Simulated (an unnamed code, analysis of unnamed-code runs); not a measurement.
# Al2ZnS4 (Fd-3m):Zn_i (+1), core-level shifts

Aim: core-level binding energies of the atoms next to Zn_i in Al2ZnS4 (Fd-3m), against far atoms. Model: a cell of 56 host atoms with 1 Zn put in, relaxed beforehand.

Main program and level: unnamed code; plane-wave PAW DFT, PBEsol; single point of a charged defect supercell with a full core hole on one atom; PAW set soft_1.

### Step 1. Set-up

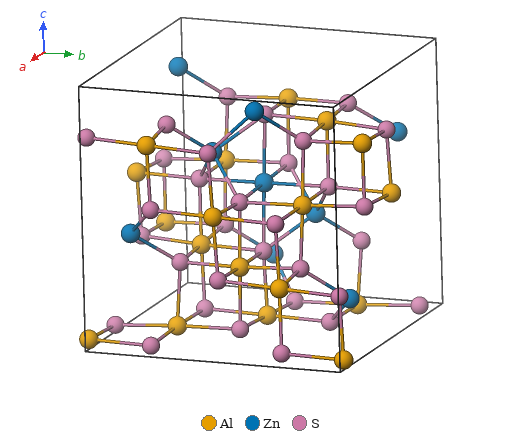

The starting structure, seen slightly off an axis (aluminium orange, zinc blue, sulfur pink). Some periodic images of atoms are drawn too.

The cell holds 57 atoms: 16 Al, 9 Zn and 32 S. Cell: a = 9.974 Å, b = 9.974 Å, c = 9.974 Å, α = 90.0°, β = 90.0°, γ = 90.0°. It derives from Al2ZnS4 (space group Fd-3m). Nearest the centre at fractional (0.413, 0.125, 0.337): Zn57 at 0.52 Å, S47 at 2.21 Å, S25 at 2.21 Å, Zn17 at 2.50 Å, Zn23 at 2.51 Å, S33 at 2.61 Å, S30 at 2.62 Å, S37 at 2.96 Å. The cell carries charge +1.

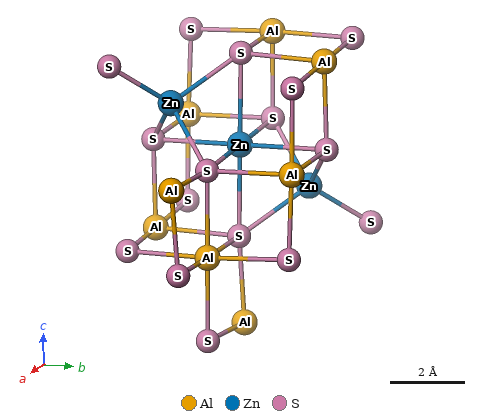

The atoms within 5 Å of the centre.

The cell's shortest repeat is 10.0 Å.

### Step 2. A core hole on one atom

The cell is charged (+1), so each hole is a run of its own, at one more unit of charge.

Input file core.qp1_M1.Zn_a/input.yaml:

```yaml
crystal:
  lattice:
    - [9.97351626, 0.0, 0.0]
    - [0.0, 9.97351626, 0.0]
    - [0.0, 0.0, 9.97351626]
  atoms:
    - { symbol: Al, position: [0.37603658113, 0.37766252575, 0.62676547528] }
    - { symbol: Al, position: [0.37603732932, 0.87171819504, 0.12082199774] }
    - { symbol: Al, position: [0.86993603027, 0.37682754888, 0.12166823329] }
    - { symbol: Al, position: [0.88215848722, 0.87255319436, 0.62594517157] }
    - { symbol: Al, position: [0.37605480999, 0.1246903006, 0.87373750815] }
    - { symbol: Al, position: [0.37606331162, 0.62468081551, 0.37379308312] }
    - { symbol: Al, position: [0.87612004499, 0.12467769714, 0.37379956455] }
    - { symbol: Al, position: [0.87604624976, 0.62468204859, 0.87380665216] }
    - { symbol: Al, position: [0.12308421692, 0.12468149105, 0.62677129602] }
    - { symbol: Al, position: [0.12390180739, 0.63079265386, 0.12167665264] }
    - { symbol: Al, position: [0.62902564578, 0.12468283702, 0.12082913234] }
    - { symbol: Al, position: [0.62817822422, 0.61857125931, 0.62595296744] }
    - { symbol: Al, position: [0.12391083087, 0.37681250337, 0.86769901452] }
    - { symbol: Al, position: [0.12309110007, 0.8717018174, 0.3738188639] }
    - { symbol: Al, position: [0.62903470463, 0.37764603754, 0.37382031565] }
    - { symbol: Al, position: [0.62818570987, 0.87253690452, 0.879919654] }
    - { symbol: Zn, position: [0.23420258719, 0.26642826312, 0.23215819429] }
    - { symbol: Zn_a, position: [0.25267750477, 0.74843840044, 0.75004804411] }
    - { symbol: Zn, position: [0.75228598133, 0.24804639026, 0.75003730109] }
    - { symbol: Zn, position: [0.75227716844, 0.74845947674, 0.25044826825] }
    - { symbol: Zn, position: [-0.00018145145, 0.00131571384, -0.00242988657] }
    - { symbol: Zn, position: [-0.00019216107, 0.50092715759, 0.49717806584] }
    - { symbol: Zn, position: [0.51769797605, -0.01706536299, 0.5156530182] }
    - { symbol: Zn, position: [0.49940759221, 0.50090682783, -0.00241853173] }
    - { symbol: S, position: [0.3827597022, 0.11796395392, 0.11740083959] }
    - { symbol: S, position: [0.38620229475, 0.61565247229, 0.61490210864] }
    - { symbol: S, position: [0.88508657594, 0.1145271853, 0.61490816835] }
    - { symbol: S, position: [0.88338435277, 0.61734321885, 0.11437983851] }
    - { symbol: S, position: [0.36588962649, 0.3657908434, 0.86476663203] }
    - { symbol: S, position: [0.36930686259, 0.86829875132, 0.36707493028] }
    - { symbol: S, position: [0.86702384012, 0.36577923763, 0.36365072359] }
    - { symbol: S, position: [0.86869898341, 0.86525268981, 0.86646400698] }
    - { symbol: S, position: [0.38278071406, 0.38106778531, 0.38054898854] }
    - { symbol: S, position: [0.38620384449, 0.88358709419, 0.88283225876] }
    - { symbol: S, position: [0.88339081409, 0.3841125407, 0.88115511842] }
    - { symbol: S, position: [0.88508984077, 0.88357565605, 0.38396570942] }
    - { symbol: S, position: [0.36928760696, 0.13144037724, 0.63017431868] }
    - { symbol: S, position: [0.36588815538, 0.63371875405, 0.13269935925] }
    - { symbol: S, position: [0.86702006413, 0.13484027211, 0.13270454871] }
    - { symbol: S, position: [0.86869296753, 0.63203511318, 0.6332401439] }
    - { symbol: S, position: [0.136519397, 0.36420786272, 0.62978107528] }
    - { symbol: S, position: [0.1365269065, 0.86871129778, 0.13429142661] }
    - { symbol: S, position: [0.63201510498, 0.36419303745, 0.13429976955] }
    - { symbol: S, position: [0.64397690567, 0.85674874301, 0.64174449932] }
    - { symbol: S, position: [0.13494674732, 0.13483867789, 0.86476904802] }
    - { symbol: S, position: [0.13495367055, 0.63371098643, 0.3636519653] }
    - { symbol: S, position: [0.63245384448, 0.13139926381, 0.36709697278] }
    - { symbol: S, position: [0.63547331306, 0.63202219735, 0.86647114572] }
    - { symbol: S, position: [0.10811079636, 0.39261426588, 0.10587861641] }
    - { symbol: S, position: [0.12007544955, 0.88515553461, 0.613336695] }
    - { symbol: S, position: [0.61556384253, 0.38065230772, 0.61332960902] }
    - { symbol: S, position: [0.61555816766, 0.88517106918, 0.11784024517] }
    - { symbol: S, position: [0.11968324923, 0.11792297188, 0.38057031556] }
    - { symbol: S, position: [0.1166145421, 0.61732954685, 0.88116181363] }
    - { symbol: S, position: [0.61715133406, 0.11452436259, 0.8828361172] }
    - { symbol: S, position: [0.61715726899, 0.61564494113, 0.38396651314] }
    - { symbol: Zn, position: [0.37631833079, 0.12468622627, 0.37354216477] }
total_charge: 2
basis:
  ecutwfc: 420
  xc_grid: 2
hamiltonian:
  xc: pbesol
  pseudopotentials:
    kind: paw
    core_hole: { Zn_a: "2p" }
    paw: { folder: soft_1 }
    xc_functional: pbe
kpoints:
  mp_grid: { grid: [1, 1, 1] }
magnetization:
  spin_polarized: true
  initial_magnetization: 1
  spin_locking: { lock_magnetization: hard }
scf:
  occupations: { method: fermi_dirac, width: 0.01 }
  max_iter: 80
output: {}
```

The run is started by

```console
$ dft run input.yaml --threads 4 --pin off --max-ram 7536MiB --backend cpu --events-out ev --progress --plain --runs-dir out
```

Numbers of over 12 decimals in the logs are rounded to 6 here.

Output:

```text
[... repeated set-up lines and file paths are left out, and long positions are rounded to six places ...]
Engine: dft, aarch64-unknown-linux-gnu
Pseudopotentials: kind: paw
Pseudopotential: Al, paw, valence charge 3, recommended cutoff 420 eV (normal), soft_1/Al.paw
Pseudopotential: Zn, paw, valence charge 12, recommended cutoff 420 eV (normal), soft_1/Zn.paw
Pseudopotential: Zn_a, paw, valence charge 13, recommended cutoff 420 eV (normal), soft_1/Zn.paw, 2p core hole on 1 atom (core spin parallel to the valence's): core energy change +1341.911691 eV an atom, in the total energy; scattering error 0.022 eV; [...]
Pseudopotential: S, paw, valence charge 6, recommended cutoff 420 eV (normal), soft_1/S.paw
Several datasets of one element share the cell: Zn, Zn_a
Functional definition: PBEsol
  exchange = pbesol_x
  correlation = pbesol_c
Crystal: 57 atoms, lattice volume = 992.076 Å³
Basis set: ecut = 420 eV, 19381 PW (Γ), exchange–correlation on 144×144×144 points (8 copies of the dense FFT grid, shifted against one another)
Bands: 231, of which v1, the nominal top of the filled ones, is band 174 counted from 1 (173 counted from 0)
Symmetry: 1 space group operations
Space group: P1 (ITA 1), of the structure as read, at distance tolerance 1.0e-4 Å
Magnetic group: BNS 1.1 (UNI 1), of the structure as read, at distance tolerance 1.0e-4 Å
k-points: 1
Non-local potential: Al, projectors of the file, l = 0: 2, l = 1: 2, l = 2: 1
Non-local potential: Zn, projectors of the file, l = 0: 2, l = 1: 2, l = 2: 3, l = 3: 1
Non-local potential: Zn_a, projectors of the file, l = 0: 2, l = 1: 2, l = 2: 3, l = 3: 1
Non-local potential: S, projectors of the file, l = 0: 2, l = 1: 2, l = 2: 1
PAW form: soft (Blöchl's): semilocal exchange-correlation on the pseudo side does not see the compensation charge
PAW frozen core: Al, regenerated for the run's functional, and the local potential with it (the file was generated under x = pbe(κ = 0.804, μ = 0.219515), c = pbe(β = 0.066725))
PAW frozen core: Zn, regenerated for the run's functional, and the local potential with it (the file was generated under x = pbe(κ = 0.804, μ = 0.219515), c = pbe(β = 0.066725))
PAW frozen core: Zn_a, regenerated for the run's functional, and the local potential with it (the file was generated under x = pbe(κ = 0.804, μ = 0.219515), c = pbe(β = 0.066725))
PAW frozen core: S, regenerated for the run's functional, and the local potential with it (the file was generated under x = pbe(κ = 0.804, μ = 0.219515), c = pbe(β = 0.066725))
PAW one-centre angular grid: Al, 110 points (default); XC on 64 Gauss nodes
PAW one-centre angular grid: Zn, 590 points (default); XC on 64 Gauss nodes
PAW one-centre angular grid: Zn_a, 590 points (default); XC on its mesh's 2673 points in the sphere
PAW one-centre angular grid: S, 110 points (default); XC on 64 Gauss nodes
Initial density: superposition of atomic densities (chi_scale 0.1, normalization cell, long waves kept (reshape's long-wave potential 0.21 eV rms))
Starting moments: Σ|m| = 1 μB on 57 of 57 sites
Initial wavefunctions: pseudopotential atomic-orbital guess
Functional: x = pbesol(κ = 0.804, μ = 0.123457), c = pbesol(β = 0.046)
SCF iter   1: F=—  HF=-65292.705769 eV  |F-HF|=—  |Δ(HF+E_count)|=         —  Δρ=3.13e-2 (↑3.05e-2 ↓3.13e-2)  dr2=2.92e1  dr2_m=1.83e-2  M=1.000 μB ∫|m|=1.018 μB  β_m=0.30  ethr=3.10e-3  ⟨swp⟩=9.0  Hψ=2669  notcnv=0  defer=78
preconditioner: auto → Resta (q_TF=auto, 2.290 Å⁻¹)  ε∞=4.5  [insulator: Δε(μ)=0.556 eV  Ē_g=11.704 eV  σ=0.010 eV  W_gap=1.00  n_scr=202 (ndim 8)  ℏωp=22.0 eV  f_vac=0.000  D(μ)=0.00/eV (n_scr^D=0)  ε∞_Penn≈4.5]
spin=Collinear: Resta preconditioning applied to the charge; magnetization (m = ρ↑ − ρ↓) channel mixes plain (no charge-response kernel on spin).
SCF iter   2: F=—  HF=-65286.550005 eV  |F-HF|=—  |Δ(HF+E_count)|=    6.16e0  Δρ=1.69e-2 (↑1.64e-2 ↓1.69e-2)  dr2=9.92e0  dr2_m=8.05e-3  M=1.000 μB ∫|m|=1.028 μB  β_m=0.46  ethr=3.10e-3  ⟨swp⟩=3.0  Hψ=894  notcnv=0  defer=104
SCF iter   3: F=—  HF=-65283.633339 eV  |F-HF|=—  |Δ(HF+E_count)|=    2.92e0  Δρ=6.06e-3 (↑5.88e-3 ↓6.06e-3)  dr2=1.25e0  dr2_m=1.29e-3  M=1.000 μB ∫|m|=1.068 μB  β_m=0.54  ethr=2.86e-3  ⟨swp⟩=2.5  Hψ=710  notcnv=0  defer=104
SCF iter   4: F=—  HF=-65283.463775 eV  |F-HF|=—  |Δ(HF+E_count)|=   1.70e-1  Δρ=2.61e-3 (↑2.61e-3 ↓2.59e-3)  dr2=1.58e-1  dr2_m=1.80e-4  M=1.000 μB ∫|m|=1.105 μB  β_m=0.77  ethr=3.59e-4  ⟨swp⟩=3.0  Hψ=895  notcnv=0  defer=105
SCF iter   5: F=—  HF=-65283.499490 eV  |F-HF|=—  |Δ(HF+E_count)|=   3.57e-2  Δρ=7.94e-4 (↑7.69e-4 ↓7.94e-4)  dr2=1.48e-2  dr2_m=5.51e-6  M=1.000 μB ∫|m|=1.119 μB  β_m=0.68  ethr=4.57e-5  ⟨swp⟩=3.0  Hψ=716  notcnv=0  defer=105
SCF iter   6: F=—  HF=-65283.492194 eV  |F-HF|=—  |Δ(HF+E_count)|=   7.30e-3  Δρ=2.55e-4 (↑2.55e-4 ↓2.53e-4)  dr2=1.73e-3  dr2_m=8.87e-7  M=1.000 μB ∫|m|=1.120 μB  β_m=0.65  ethr=4.27e-6  ⟨swp⟩=3.0  Hψ=716  notcnv=0  defer=105
SCF iter   7: F=—  HF=-65283.492680 eV  |F-HF|=—  |Δ(HF+E_count)|=   4.86e-4  Δρ=1.22e-4 (↑1.20e-4 ↓1.22e-4)  dr2=5.50e-4  dr2_m=1.80e-7  M=1.000 μB ∫|m|=1.121 μB  β_m=0.82  ethr=4.98e-7  ⟨swp⟩=2.0  Hψ=707  notcnv=0  defer=105
SCF iter   8: F=—  HF=-65283.493339 eV  |F-HF|=—  |Δ(HF+E_count)|=   6.59e-4  Δρ=1.26e-4 (↑1.26e-4 ↓1.25e-4)  dr2=3.43e-4  dr2_m=5.06e-8  M=1.000 μB ∫|m|=1.121 μB  β_m=0.63  ethr=1.59e-7  ⟨swp⟩=2.0  Hψ=705  notcnv=0  defer=105
SCF iter   9: F=—  HF=-65283.493195 eV  |F-HF|=—  |Δ(HF+E_count)|=   1.44e-4  Δρ=2.01e-5 (↑1.99e-5 ↓2.01e-5)  dr2=1.20e-5  dr2_m=6.47e-9  M=1.000 μB ∫|m|=1.121 μB  β_m=0.82  ethr=9.90e-8  ⟨swp⟩=2.0  Hψ=697  notcnv=0  defer=105
SCF iter  10: F=—  HF=-65283.493815 eV  |F-HF|=—  |Δ(HF+E_count)|=   6.20e-4  Δρ=1.43e-5 (↑1.41e-5 ↓1.43e-5)  dr2=4.47e-6  dr2_m=7.45e-10  M=1.000 μB ∫|m|=1.121 μB  β_m=0.85  ethr=3.46e-9  ⟨swp⟩=2.0  Hψ=824  notcnv=0  defer=105
SCF iter  11: F=—  HF=-65283.493815 eV  |F-HF|=—  |Δ(HF+E_count)|=   5.21e-7  Δρ=3.65e-6 (↑3.63e-6 ↓3.65e-6)  dr2=3.67e-7  dr2_m=3.17e-10  M=1.000 μB ∫|m|=1.121 μB  β_m=0.77  ethr=1.29e-9  ⟨swp⟩=2.0  Hψ=630  notcnv=0  defer=105
SCF iter  12: F=—  HF=-65283.493815 eV  |F-HF|=—  |Δ(HF+E_count)|=   1.12e-8  Δρ=2.18e-6 (↑2.16e-6 ↓2.18e-6)  dr2=1.02e-7  dr2_m=2.15e-11  M=1.000 μB ∫|m|=1.121 μB  β_m=0.65  ethr=2.88e-11  ⟨swp⟩=4.0  Hψ=1140  notcnv=0
SCF iter  13: F=-65283.493815 eV  HF=-65283.493815 eV  |F-HF|=9.78e-9  |Δ(HF+E_count)|=   2.25e-8  Δρ=5.13e-7 (↑5.13e-7 ↓5.06e-7)  dr2=1.06e-8  dr2_m=1.31e-11  M=1.000 μB ∫|m|=1.121 μB  ethr=2.88e-11  ⟨swp⟩=3.0  Hψ=873  notcnv=0
SCF 1 converged in 13 iterations: F = -65283.493815 eV  dr2 = 1.06e-8
  greatest PAW one-centre occupation: 0.996 electrons in one spin orbital (limit 2), on the Zn atom at site 17 (counted from 0), in its partial waves of l = 2
SCF converged after 13 iterations
Stability checked in part: among states of this total moment the steps that led to this state did not find it unstable. No probe was made; neither looks for a lower state of another moment (fixed_total_moment; see scf.lower_state_search)
Magnetization: 1.0000 μB (174.0000 up, 173.0000 down)
Absolute magnetization: 1.1551 μB (∫|ρ↑−ρ↓|, with the PAW one-centre terms)
Spin contamination: 0.0011 ħ² per cell (⟨S²⟩ above its minimum at these occupations)
Per-site moments (μB) at R_I (Å): [(0.00118278, 0.981216), (0.00118741, 0.981216), (0.000987209, 0.981580), [... 54 left out ...]
Free energy (F): -65283.493815 eV
Harris-Foulkes:  -65283.493815 eV  (|F-HF|=9.78e-9)
Internal energy: -65283.493815 eV  (E = F + TS)
E sigma→0 (E₀):  -65283.493815 eV
Fermi energy:    8.035522 (↑ 8.214003, ↓ 7.293409) eV
--- Per-component energies (eV) ---
  E_band       = 290.167964
  E_kinetic    = 5114.142613
  E_local      = -25266.312553  (includes V_loc(G=0)·N_el)
  E_nonlocal   = 8614.537618
  E_hartree    = 9758.703673
  E_xc         = -4131.057309
  E_vxc        = -3601.615552  (∫ρ·V_xc dr)
  E_paw        = -42890.209069  (= ΣΔE_a)
  E_vpaw       = -4087.993381  (= ΣTr[D̂ρ^β])
  E_aug_tail   = -0.002235  (compensation charges beyond the density's cutoff)
  E_ewald      = -17833.875696
  E_core_change = 1350.579143  (= ΣΔE_core)
  E_smearing   = -0.000000  (= −TS)
  E_closure    = -0.000000  (closes the sum)
  E_deformation_potential = 27.382006  (in the stress; not in F)
  Σ components = -65283.493815   (vs F -65283.493815, Δ=0.00e0)
```

Run time: 17 s. Hardware: 4 threads of Arm Neoverse V1, shared host; peak memory 1.6 GiB; 64 s of CPU time.

Reading the cycles: dr2 is the Hartree energy of the density residual (eV), the measure of convergence; HF is the Harris–Foulkes estimate of the energy, which meets the free energy F at convergence.

### Step 3. The other atoms

The same input with the label on another atom. Differences of total energies between atoms of one element are shifts of the binding energy; the hole's own image term cancels, but its interaction with the images of the charged defect depends on where it sits, and is left in.

```tsv
atom	shell	distance (Å)	shift from the farthest atom (eV)	time
S47	2p	2.21	+0.26	15 s
S33	2p	2.61	+0.26	15 s
S37	2p	2.96	+0.26	15 s
S40	2p	7.32	+0.00	14 s
Zn57	2p	0.52	+0.21	15 s
Zn17	2p	2.50	+0.43	17 s
Zn18	2p	5.80	+0.00	17 s
```

### Step 4. Summary of results

* shift of Zn 2p on Zn17, 2.5 Å from the centre: +0.43 eV
* shift of S 2p on S47, 2.2 Å from the centre: +0.26 eV
* shift of S 2p on S33, 2.6 Å from the centre: +0.26 eV
* shift of S 2p on S37, 3.0 Å from the centre: +0.26 eV

**Reading.** The largest shift is +0.43 eV, on Zn17: the images of the charged defect can move it by tenths of an eV, so its size isn't settled. Total-energy differences hold the final-state screening. The far atom is only some ångströms off, so it stands for the bulk roughly; holes see their images. Limits: sampling at the zone centre alone can move energies of charged and open-shell states by tenths of an eV or more in cells of this size; PBEsol makes the gap too small and tends to spread out bound carriers.

[Logs are printed without paths, hosts, clocks, repeated set-up lines and the standing remarks that a program may print on its own settings, such as how far it seeks lower states.]

[Hosts, paths, dates, database ids (printed as entryN), source tags and the programs' standing remarks are cut or masked in the printed files.]

[For some hosts the program warned that the k-mesh of the response run may be too coarse for force constants and the static dielectric constant; such warnings are not shown here.]
